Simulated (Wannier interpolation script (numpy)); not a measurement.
# RuSi under strain: spin Hall conductivity

RuSi (space group Pm3̄m, No. 221); a = 2.916 Å. The run is a PBE calculation with spin–orbit coupling in Quantum ESPRESSO; Wannier functions (5 × 5 × 5 k-points) carry it to the 85 × 85 × 85 points of the sum, with Fermi occupations at 300 K. In σ^z_xy the upper letter is the direction of the spin, the lower ones those of current and field. The unit, (ħ/e) S/cm, gives half the numbers of ħ/2e. The other runs scale all edges of this cell.

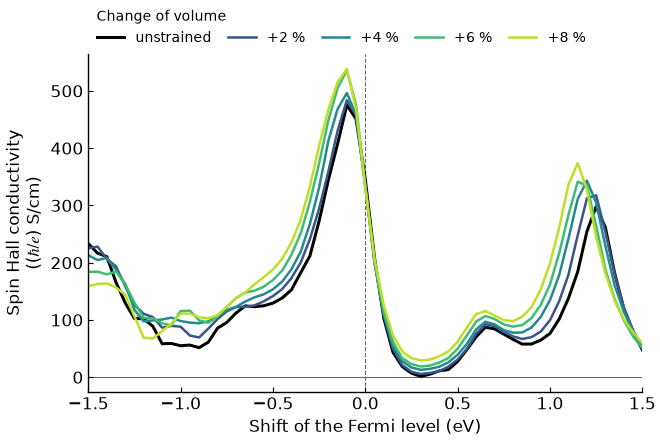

```
change of volume  cell volume (Å³)  spin Hall conductivity σ^z_xy at the Fermi level ((ħ/e) S/cm)
      unstrained             24.80                                                            346
            +2 %             25.29                                                            338
            +4 %             25.79                                                            332
            +6 %             26.29                                                            333
            +8 %             26.78                                                            331
```

At the Fermi level the spin Hall conductivity σ^z_xy stays within 331 to 346 (ħ/e) S/cm over the series. Each curve has its own Fermi level as zero. The sums over the strained cells run over 105 × 105 × 105 points. The sum holds the intrinsic contribution only, without scattering. The run says nothing on whether this crystal structure is the stable one.

Measured cost of this study's runs, whether or not they are used above (PBE, spin-orbit, SiRu, 2 atoms, cutoff 966 eV), on shared hosts:

| program | run | k-mesh | hardware | runs | wall time |
| --- | --- | --- | --- | --- | --- |
| Quantum ESPRESSO's pw.x | SCF | 7×7×7 | 4 MPI ranks of Arm Neoverse V2 | 5 | 6.2 to 7.2 s each |
| Quantum ESPRESSO's pw.x | states at fixed density | 5×5×5 | 4 MPI ranks of Arm Neoverse V2 | 5 | 66 to 75 s each |
| Wannier interpolation script | sums over meshes up to 85×85×85 | 5×5×5 | 4 threads of Arm Neoverse V2 | 1 | 16 s |
| Wannier interpolation script | sums over meshes up to 105×105×105 | 5×5×5 | 4 threads of Arm Neoverse V2 | 4 | 31 to 32 s each |

Each time is that of one step. Some steps read the files of earlier runs, which need not all be listed here.
